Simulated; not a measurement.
# Pb(111) seen layer by layer

A film of Pb (space group Fm3̄m) with (111) faces, 6 atomic planes thick (a = 3.500 Å in the plane). Left: states weighed by their share in the top layers of the slab and the vacuum above. Right: by their share in a slice in the middle. Calculated with the PBEsol functional (a plane-wave cutoff of 420 eV and 12 × 12 × 1 k-points). Zero is the Fermi level.

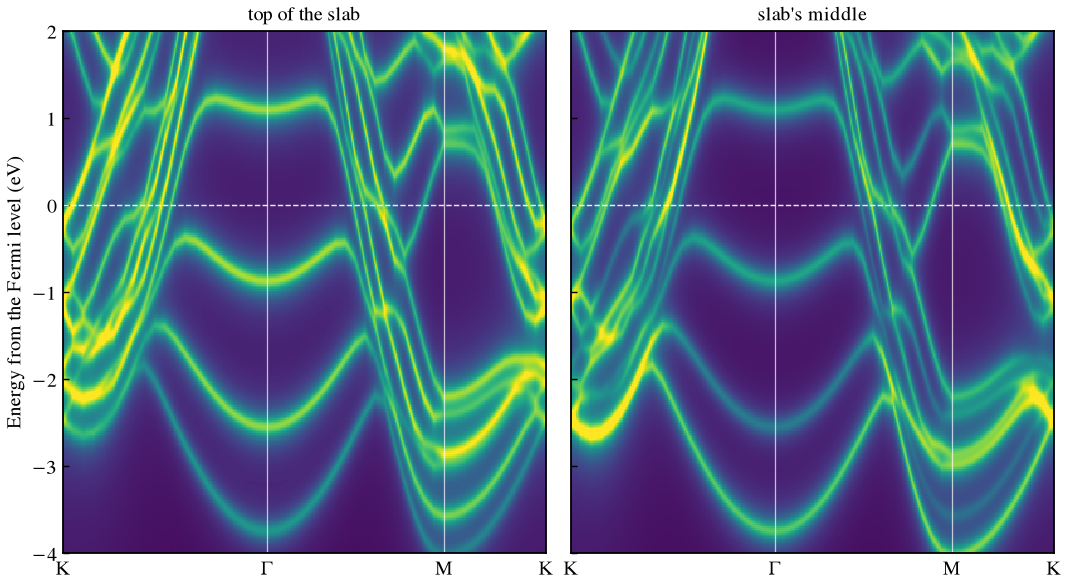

Some levels at the labelled points lean to the surface, such as the one at −1.84 eV at K with 56 % in the outer regions and 6 % in the middle one.

| point | energy (eV) | weight in the two outer regions (%) | weight in the middle region (%) |
| --- | --- | --- | --- |
| K | −1.84 | 56 | 6 |
| Γ | −2.55 | 48 | 8 |

In a film of 6 planes a surface state's tails reach the middle, and a standing wave with a node there has little weight in it, so the two are hard to tell apart. For comparison, half of all levels shown have more than 37 % of their weight in the outer regions and more than 15 % in the middle one.

For this picture levels are drawn 180 meV wide (full width at half height), and joined by number between the computed points, so a crossing can look like a narrow gap; bright means much weight. Each panel has its own colour scale. Spin–orbit coupling is left out. It splits the 6p states of Pb by over 1 eV, so the real states there look different.

Measured cost: 17 s on 4 threads of Arm Neoverse V1, shared host (SCF, states at listed k-points, fields at the nuclei and DOS, PBEsol, Pb, 6 atoms, k-mesh 12×12×1, cutoff 420 eV).
